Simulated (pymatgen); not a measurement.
# Simulated X-ray powder pattern of SrAuSi₃

SrAuSi₃ in the tetragonal space group I4mm, a = 4.428 Å and c = 9.910 Å (computed by DFT). This is a computed pattern, not a measured one: kinematic X-ray intensities for Co Kα₁ radiation (1.7890 Å) from 10° to 80°, with B factors of 0.4 to 0.6 Å² and neutral spherical atoms. Lines under 0.5 % of the strongest are left out.

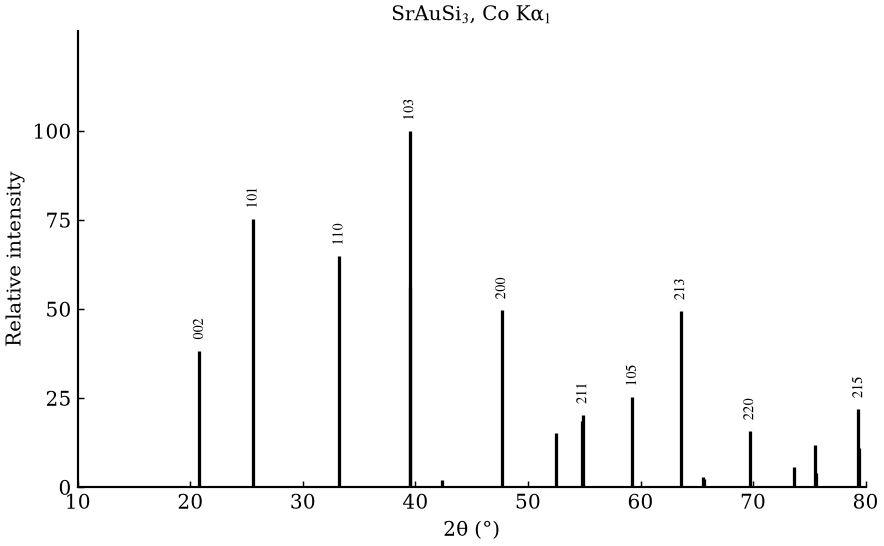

The highest line, (103), stands at 2θ = 39.49° (d = 2.648 Å). The next strongest, (101) at 25.57°, reaches 75 % of it. For every line h + k + l is even: the cell is body-centred, and the other reflections cancel. The first line, (002) at 20.80°, comes from the widest-spaced planes that reflect noticeably, 4.955 Å apart.

The nine strongest lines:

| 2θ (°) | d (Å) | hkl | planes | relative intensity |
| --- | --- | --- | --- | --- |
| 20.80 | 4.955 | 002 | 2 | 38 |
| 25.57 | 4.043 | 101 | 8 | 75 |
| 33.20 | 3.131 | 110 | 4 | 65 |
| 39.49 | 2.648 | 103 | 8 | 100 |
| 39.51 | 2.647 | 112 | 8 | 56 |
| 47.66 | 2.214 | 200 | 4 | 50 |
| 59.27 | 1.809 | 105 | 8 | 25 |
| 63.56 | 1.698 | 213 | 16 | 50 |
| 79.37 | 1.401 | 215 | 16 | 22 |

Cost of the run (pymatgen, X-ray powder pattern, SrSi3Au): 1.4 s of wall time on 1 thread of Intel Xeon Platinum 8488C (Sapphire Rapids), shared host.
